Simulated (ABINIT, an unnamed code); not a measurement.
**AlOCl (Pmmn): G0W0 on several meshes in ABINIT**

Wanted: mesh dependence and cost of G0W0 for AlOCl (Pmmn).

Main program and level: ABINIT 10.8.3; PBEsol and many-body steps on it, plane waves.

## (1) Set-up

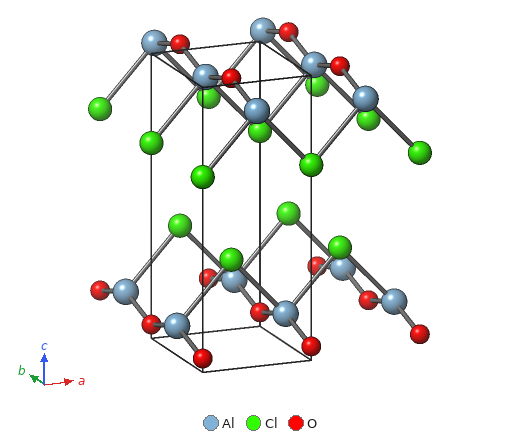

Start, viewed slightly off an axis; aluminium light blue, chlorine green, oxygen red. 2×2×1 cells are drawn. Some periodic images of atoms are drawn too.

The cell and positions are those that the Materials Project relaxed with its own functionals (PBE, PBE+U or r2SCAN), kept fixed.

## (2) Empty states on the mesh, 4×4×2 mesh, 312 bands

This step: ABINIT 10.8.3; DFT, PBEsol, plane waves, norm-conserving pseudopotentials.

The sums over transitions need many empty states on a uniform mesh; this step solves for them.

Contents of run.abi:

```
acell 3*1.0 Angstrom
rprim 
  3.141440150000 0.000000000000 0.000000000000
  0.000000000000 3.619023340000 0.000000000000
  0.000000000000 0.000000000000 7.925986600000
ntypat 3
znucl 13 17 8
natom 6
typat 1 1 2 2 3 3
xred 
  0.500000000000 0.000000000000 0.896373420000
  0.000000000000 0.500000000000 0.103626580000
  0.000000000000 0.000000000000 0.685550880000
  0.500000000000 0.500000000000 0.314449120000
  0.500000000000 0.500000000000 0.951388750000
  0.000000000000 0.000000000000 0.048611250000
pp_dirpath "pseudos"
pseudos "Al.upf, Cl.upf, O.upf"
ecut 36
ngkpt 4 4 2
nshiftk 1
shiftk 0 0 0
kptopt 1
chksymbreak 0
iscf -2
irdden 1
istwfk *1
nband 312
nbdbuf 28
tolwfr 1e-09
nstep 60
prtvol 0
indata_prefix "in"
outdata_prefix "out"
tmpdata_prefix "tmp"
```

On the command line:

```sh
OMP_NUM_THREADS=1 mpirun -n 4 abinit run.abi > log
```

Numbers of over 12 decimals in the logs are rounded to 6 here.

Log:

```text
.Version 10.8.3 of ABINIT. v10.8.2 released Aug 2026.

 Symmetries : space group Pm m n (# 59); Bravais oP (primitive ortho.)
[... echo of the input left out ...]
== DATASET  1 ==================================================================
-   mpi_nproc: 4, omp_nthreads: 1 (-1 if OMP is not activated)

--- !DatasetInfo
iteration_state: {dtset: 1, }
dimensions: {natom: 6, nkpt: 18, mband: 312, nsppol: 1, nspinor: 1, nspden: 1, mpw: 6344, }
cutoff_energies: {ecut:  36.0, pawecutdg:  -1.0, }
[...]
4.32675    4.32789    4.37668    4.38442    4.38453    4.41265    4.41634    4.42069
   4.42321    4.42596    4.43381    4.43505    4.43583    4.44235    4.46254    4.47510
 prteigrs : prtvol=0 or 1, do not print more k-points.

== END DATASET(S) ==============================================================
================================================================================

 -outvars: echo values of variables after computation  --------
            nband         312
             nkpt          18
          spgroup          59
 [... the other variables as echoed above ...]

 Calculation completed.
```

Elapsed: 10 min, on 4 MPI ranks of Arm Neoverse V1, shared host; peak memory 0.93 GiB.

Numbers from this step:

```yaml
gap: 5.750 eV
k_of_the_valence_top: 0.5, 0, 0
k_of_the_conduction_bottom: 0, 0, 0
least_direct_gap: 5.982 eV
k_points_computed: 18
lowest_point_of_the_top_converged_band_above_the_valence_top: 111.5275 eV
```

On this mesh the gap is 5.750 eV.

The density comes from a self-consistent run that is not shown.

## (3) Screening, 4×4×2 mesh, 125 bands, screening to 141.5 eV

The RPA dielectric matrix is built and inverted for each q.

This step: RPA screening on PBEsol, plane waves, norm-conserving pseudopotentials.

run.abi, as its differences from that of step 2:

```diff
@@ -24,10 +24,11 @@
 chksymbreak 0
-iscf -2
-irdden 1
 istwfk *1
-nband 312
-nbdbuf 28
-tolwfr 1e-09
-nstep 60
-prtvol 0
+occopt 1
+irdwfk 1
+optdriver 3
+nband 125
+ecuteps 5.2
+inclvkb 2
+awtr 1
+symchi 1
 indata_prefix "in"
```

Log:

```text
.Version 10.8.3 of ABINIT. v10.8.2 released Aug 2026.

 Symmetries : space group Pm m n (# 59); Bravais oP (primitive ortho.)
[... echo of the input left out ...]
== DATASET  1 ==================================================================
-   mpi_nproc: 4, omp_nthreads: 1 (-1 if OMP is not activated)

--- !DatasetInfo
iteration_state: {dtset: 1, }
dimensions: {natom: 6, nkpt: 18, mband: 125, nsppol: 1, nspinor: 1, nspden: 1, mpw: 6344, }
cutoff_energies: {ecut:  36.0, pawecutdg:  -1.0, }
electrons: {nelect:   3.20000000E+01, charge:   0.00000000E+00, occopt:   1.00000000E+00, tsmear:   1.00000000E-02, }

 SCREENING: Calculation of the susceptibility and dielectric matrices

 Based on a program developped by R.W. Godby, V. Olevano, G. Onida, and L. Reining.
 Incorporated in ABINIT by V. Olevano, G.-M. Rignanese, and M. Torrent.
.Using double precision arithmetic ; gwpc =  8

[... cell and pseudopotentials left out ...]
--------------------------------------------------------------------------------

 ==== K-mesh for the wavefunctions ====
 Number of points in the irreducible wedge :    18
[... list of points left out ...]
 Together with  8 symmetry operations and time-reversal symmetry
 yields    32 points in the full Brillouin Zone.

 ==== Q-mesh for the screening function ====
 Number of points in the irreducible wedge :    18
[... list of points left out ...]
 Together with  8 symmetry operations and time-reversal symmetry
 yields    32 points in the full Brillouin Zone.

 setmesh: FFT mesh size selected  =    30x   30x   60
          total number of points  =        54000

 vcoul_init : cutoff-mode = AUXILIARY_FUNCTION
 q-points for optical limit:   1
     1)      0.000010    0.000020    0.000030

- screening: taking advantage of time-reversal symmetry
- Maximum band index for partially occupied states nbvw = 16
- Remaining bands to be divided among processors   nbcw = 109
- Number of bands treated by each node ~27

 Number of electrons calculated from density =   32.0000; Expected =   32.0000
 average of density, n =  0.052624
 r_s =    1.6554
 omega_plasma =   22.1282 [eV]

 calculating chi0 at frequencies [eV] :
  1    0.000000E+00    0.000000E+00
  2    0.000000E+00    2.212817E+01

--------------------------------------------------------------------------------
  q-point number  1        q = ( 0.000000, 0.000000, 0.000000) [r.l.u.]
--------------------------------------------------------------------------------
[... chi0 elements left out ...]
 For q-point:  0.000010 0.000020 0.000030
  dielectric constant =   2.8504
  dielectric constant without local fields =   3.3261

  Average fulfillment of the sum rule on Im[epsilon] for q-point    1 :     68.00  [%]
[... wings left out ...]
  q-point number  2        q = ( 0.250000, 0.000000, 0.000000) [r.l.u.]
--------------------------------------------------------------------------------
[... chi0 elements left out ...]
  Average fulfillment of the sum rule on Im[epsilon] for q-point    2 :     72.28  [%]

 [... 16 further q-points ...]
```

It took 4.1 min on 4 MPI ranks; peak memory 3.3 GiB; 17 min of CPU time.

Numbers from this step:

- ε∞ with local fields, on this mesh, along the program's q direction: 2.850
- the same without local fields: 3.326
- plasma frequency: 22.13 eV
- plane waves in the screening matrix: 339

Local fields lower ε∞ by 14 %. On a Γ-centred mesh this coarse the value itself is usually too large, while a short band sum pulls it down.

## (4) 4×4×2

The self-energy is evaluated for the states that the input lists, and the levels follow from it, in one-shot runs by the linearised quasiparticle equation.

This step: G0W0 on PBEsol, plane waves, norm-conserving pseudopotentials.

run.abi, as its differences from that of step 3:

```diff
@@ -27,8 +27,17 @@
 irdwfk 1
-optdriver 3
+optdriver 4
 nband 125
+gwcalctyp 0
+ecutsigx 36
+symsigma 1
+nkptgw 2
+kptgw 
+  0.5000000000 0.0000000000 0.0000000000
+  0.0000000000 0.0000000000 0.0000000000
+bdgw 
+  15 18
+  15 18
 ecuteps 5.2
-inclvkb 2
-awtr 1
-symchi 1
+irdscr 1
+ppmodel 1
 indata_prefix "in"
```

Log:

```text
.Version 10.8.3 of ABINIT. v10.8.2 released Aug 2026.

 Symmetries : space group Pm m n (# 59); Bravais oP (primitive ortho.)
[... echo of the input left out ...]
== DATASET  1 ==================================================================
-   mpi_nproc: 4, omp_nthreads: 1 (-1 if OMP is not activated)

--- !DatasetInfo
iteration_state: {dtset: 1, }
dimensions: {natom: 6, nkpt: 18, mband: 125, nsppol: 1, nspinor: 1, nspden: 1, mpw: 6344, }
cutoff_energies: {ecut:  36.0, pawecutdg:  -1.0, }
electrons: {nelect:   3.20000000E+01, charge:   0.00000000E+00, occopt:   1.00000000E+00, tsmear:   1.00000000E-02, }

 SIGMA: Calculation of the GW corrections

 Based on a program developped by R.W. Godby, V. Olevano, G. Onida, and L. Reining.
 Incorporated in ABINIT by V. Olevano, G.-M. Rignanese, and M. Torrent.
.Using double precision arithmetic ; gwpc =  8

[... cell and pseudopotentials left out ...]
--------------------------------------------------------------------------------

 ==== K-mesh for the wavefunctions ====
 Number of points in the irreducible wedge :    18
[... list of points left out ...]
 Together with  8 symmetry operations and time-reversal symmetry
 yields    32 points in the full Brillouin Zone.

 ==== Q-mesh for screening function ====
 Number of points in the irreducible wedge :    18
[... list of points left out ...]
 Together with  8 symmetry operations and time-reversal symmetry
 yields    32 points in the full Brillouin Zone.

 vcoul_init : cutoff-mode = AUXILIARY_FUNCTION
 q-points for optical limit:   1
     1)      0.000010    0.000020    0.000030
 setmesh: FFT mesh size selected  =    36x   40x   81
          total number of points  =       116640

 Number of electrons calculated from density =   32.0000; Expected =   32.0000
 average of density, n =  0.052624
 r_s =    1.6554
 omega_plasma =   22.1282 [eV]

 === KS Band Gaps ===
  >>>> For spin  1
   Minimum direct gap =   5.9824 [eV], located at k-point      :   0.0000  0.0000  0.0000
   Fundamental gap    =   5.7498 [eV], Top of valence bands at :   0.5000  0.0000  0.0000
                                       Bottom of conduction at :   0.0000  0.0000  0.0000
 SIGMA fundamental parameters:
 PLASMON POLE MODEL  1
 number of plane-waves for SigmaX                 6247
 number of plane-waves for SigmaC and W            339
 number of plane-waves for wavefunctions          6247
 number of bands                                   125
 number of independent spin polarizations            1
 number of spinorial components                      1
 number of k-points in IBZ                          18
 number of q-points in IBZ                          18
 number of symmetry operations                       8
 number of k-points in BZ                           32
 number of q-points in BZ                           32
 number of frequencies for dSigma/dE                 9
 frequency step for dSigma/dE [eV]                0.25
 number of omega for Sigma on real axis              0
 max omega for Sigma on real axis  [eV]           0.00
 zcut for avoiding poles [eV]                     0.10

 EPSILON^-1 parameters (SCR file):
 dimension of the eps^-1 matrix on file            339
 dimension of the eps^-1 matrix used               339
 number of plane-waves for wavefunctions          6247
 number of bands                                   125
 number of q-points in IBZ                          18
 number of frequencies                               2
 number of real frequencies                          1
 number of imag frequencies                          1

 matrix elements of self-energy operator (all in [eV])

 Perturbative Calculation

--- !SelfEnergy_ee
iteration_state: {dtset: 1, }
kpoint     : [   0.500,    0.000,    0.000, ]
spin       : 1
KS_gap     :    6.924
QP_gap     :   10.145
Delta_QP_KS:    3.221
data: !SigmaeeData |
     Band     E0 <VxcDFT>   SigX SigC(E0)      Z dSigC/dE  Sig(E)    E-E0       E
       15   2.194 -14.573 -19.074   2.430   0.816  -0.226 -16.263  -1.690   0.503
       16   2.194 -14.573 -19.074   2.430   0.816  -0.226 -16.263  -1.690   0.503
       17   9.117 -11.582  -6.579  -3.190   0.844  -0.185 -10.051   1.531  10.648
       18   9.117 -11.582  -6.579  -3.190   0.844  -0.185 -10.051   1.531  10.648

--- !SelfEnergy_ee
iteration_state: {dtset: 1, }
kpoint     : [   0.000,    0.000,    0.000, ]
spin       : 1
KS_gap     :    5.982
QP_gap     :    8.678
Delta_QP_KS:    2.695
data: !SigmaeeData |
     Band     E0 <VxcDFT>   SigX SigC(E0)      Z dSigC/dE  Sig(E)    E-E0       E
       15   1.896 -15.169 -19.810   2.679   0.815  -0.228 -16.768  -1.598   0.297
       16   1.961 -15.735 -20.080   2.525   0.817  -0.224 -17.222  -1.487   0.474
       17   7.944 -11.467  -6.713  -3.329   0.848  -0.179 -10.259   1.208   9.151
       18   9.101 -10.147  -4.895  -3.545   0.854  -0.172  -8.690   1.457  10.558

== END DATASET(S) ==============================================================
================================================================================

 -outvars: echo values of variables after computation  --------
           etotal      0.0000000000E+00
            nband         125
             nkpt          18
          spgroup          59
 [... the other variables as echoed above ...]

 Calculation completed.
```

It took 32 s on 4 MPI ranks; peak memory 2.9 GiB; 2.1 min of CPU time.

This step gave:

| Property | Result |
| --- | --- |
| G0W0 gap on the points computed | 8.648 eV |
| starting gap on the mesh | 5.750 eV |
| k of the valence top | 0.5, 0, 0 |
| k of the conduction bottom | 0, 0, 0 |
| Z at the valence top | 0.816 |
| Z at the conduction bottom | 0.848 |
| least direct G0W0 gap on the computed points | 8.677 eV |

The gap on the mesh goes from 5.75 eV to 8.65 eV, a correction of +2.90 eV.

## (5) Empty states on the mesh, 4×4×1 mesh, 137 bands

This step: DFT, PBEsol, plane waves, norm-conserving pseudopotentials.

run.abi, as its differences from that of step 4:

```diff
@@ -19,3 +19,3 @@
 ecut 36
-ngkpt 4 4 2
+ngkpt 4 4 1
 nshiftk 1
@@ -24,20 +24,10 @@
 chksymbreak 0
+iscf -2
+irdden 1
 istwfk *1
-occopt 1
-irdwfk 1
-optdriver 4
-nband 125
-gwcalctyp 0
-ecutsigx 36
-symsigma 1
-nkptgw 2
-kptgw 
-  0.5000000000 0.0000000000 0.0000000000
-  0.0000000000 0.0000000000 0.0000000000
-bdgw 
-  15 18
-  15 18
-ecuteps 5.2
-irdscr 1
-ppmodel 1
+nband 137
+nbdbuf 12
+tolwfr 1e-09
+nstep 60
+prtvol 0
 indata_prefix "in"
```

Log:

```text
.Version 10.8.3 of ABINIT. v10.8.2 released Aug 2026.

 Symmetries : space group Pm m n (# 59); Bravais oP (primitive ortho.)
[... echo of the input left out ...]
== DATASET  1 ==================================================================
-   mpi_nproc: 4, omp_nthreads: 1 (-1 if OMP is not activated)

--- !DatasetInfo
iteration_state: {dtset: 1, }
dimensions: {natom: 6, nkpt: 9, mband: 137, nsppol: 1, nspinor: 1, nspden: 1, mpw: 6292, }
cutoff_energies: {ecut:  36.0, pawecutdg:  -1.0, }
[...]
2.22631    2.25294    2.25471    2.26787    2.28710    2.31612    2.32931    2.33402
   2.33790    2.35412    2.36631    2.38037    2.40907    2.41214    2.42736    2.44651
   2.45113
 prteigrs : prtvol=0 or 1, do not print more k-points.

== END DATASET(S) ==============================================================
================================================================================

 -outvars: echo values of variables after computation  --------
            nband         137
             nkpt           9
          spgroup          59
 [... the other variables as echoed above ...]

 Calculation completed.
```

Wall time 1.7 min (4 MPI ranks); peak memory 0.4 GiB.

Numbers from this step:

- gap: 5.750 eV
- k of the valence top: 0.5, 0, 0
- k of the conduction bottom: 0, 0, 0
- least direct gap: 5.982 eV
- k points computed: 9
- lowest point of the top converged band, above the valence top: 59.8452 eV

On this mesh the gap is 5.750 eV.

## (6) Screening, 4×4×1 mesh, 125 bands, screening to 141.5 eV

This step: RPA screening on PBEsol, plane waves, norm-conserving pseudopotentials.

run.abi, as its differences from that of step 5:

```diff
@@ -24,10 +24,11 @@
 chksymbreak 0
-iscf -2
-irdden 1
 istwfk *1
-nband 137
-nbdbuf 12
-tolwfr 1e-09
-nstep 60
-prtvol 0
+occopt 1
+irdwfk 1
+optdriver 3
+nband 125
+ecuteps 5.2
+inclvkb 2
+awtr 1
+symchi 1
 indata_prefix "in"
```

Log:

```text
.Version 10.8.3 of ABINIT. v10.8.2 released Aug 2026.

 Symmetries : space group Pm m n (# 59); Bravais oP (primitive ortho.)
[... echo of the input left out ...]
== DATASET  1 ==================================================================
-   mpi_nproc: 4, omp_nthreads: 1 (-1 if OMP is not activated)

--- !DatasetInfo
iteration_state: {dtset: 1, }
dimensions: {natom: 6, nkpt: 9, mband: 125, nsppol: 1, nspinor: 1, nspden: 1, mpw: 6292, }
cutoff_energies: {ecut:  36.0, pawecutdg:  -1.0, }
electrons: {nelect:   3.20000000E+01, charge:   0.00000000E+00, occopt:   1.00000000E+00, tsmear:   1.00000000E-02, }

 SCREENING: Calculation of the susceptibility and dielectric matrices

 Based on a program developped by R.W. Godby, V. Olevano, G. Onida, and L. Reining.
 Incorporated in ABINIT by V. Olevano, G.-M. Rignanese, and M. Torrent.
.Using double precision arithmetic ; gwpc =  8

[... cell and pseudopotentials left out ...]
--------------------------------------------------------------------------------

 ==== K-mesh for the wavefunctions ====
 Number of points in the irreducible wedge :     9
[... list of points left out ...]
 Together with  8 symmetry operations and time-reversal symmetry
 yields    16 points in the full Brillouin Zone.

 ==== Q-mesh for the screening function ====
 Number of points in the irreducible wedge :     9
[... list of points left out ...]
 Together with  8 symmetry operations and time-reversal symmetry
 yields    16 points in the full Brillouin Zone.

 setmesh: FFT mesh size selected  =    30x   30x   60
          total number of points  =        54000

 vcoul_init : cutoff-mode = AUXILIARY_FUNCTION
 q-points for optical limit:   1
     1)      0.000010    0.000020    0.000030

- screening: taking advantage of time-reversal symmetry
- Maximum band index for partially occupied states nbvw = 16
- Remaining bands to be divided among processors   nbcw = 109
- Number of bands treated by each node ~27

 Number of electrons calculated from density =   32.0000; Expected =   32.0000
 average of density, n =  0.052624
 r_s =    1.6554
 omega_plasma =   22.1282 [eV]

 calculating chi0 at frequencies [eV] :
  1    0.000000E+00    0.000000E+00
  2    0.000000E+00    2.212817E+01

--------------------------------------------------------------------------------
  q-point number  1        q = ( 0.000000, 0.000000, 0.000000) [r.l.u.]
--------------------------------------------------------------------------------
[... chi0 elements left out ...]
 For q-point:  0.000010 0.000020 0.000030
  dielectric constant =   2.8654
  dielectric constant without local fields =   3.3371

  Average fulfillment of the sum rule on Im[epsilon] for q-point    1 :     68.01  [%]
[... wings left out ...]
  q-point number  2        q = ( 0.250000, 0.000000, 0.000000) [r.l.u.]
--------------------------------------------------------------------------------
[... chi0 elements left out ...]
  Average fulfillment of the sum rule on Im[epsilon] for q-point    2 :     72.30  [%]

 [... 7 further q-points ...]
```

The job ended after 79 s (4 MPI ranks; peak memory 1.9 GiB).

Numbers from this step:

```yaml
eps_infinity_with_local_fields_on_this_mesh_along_the_program_s_q_direction: 2.865
the_same_without_local_fields: 3.337
plasma_frequency: 22.13 eV
plane_waves_in_the_screening_matrix: 339
```

(Part 1 of 2 ends here.)

[Paths, hosts, dates, memory and timing lines, banners, echoed tables and standing remarks are left out of the program output.]

[Logs are printed without paths, hosts, clocks, repeated set-up lines and the standing remarks that a program may print on its own settings, such as how far it seeks lower states.]

[Runs of the session that timed out or met a known fault of the program may be left out.]

[Hosts, paths, dates, database ids (printed as entryN), source tags and the programs' standing remarks are cut or masked in the printed files.]

[G0W0 gaps are taken among the corrected bands and points alone; a level outside them can change the order at an edge.]

[Where the unnamed code stands beside ABINIT at settings called matched, ABINIT's density can come from a denser mesh and the files from another edition; pairs whose starting gaps differed by over 0.03 eV were left out, so agreement reads better than it is.]
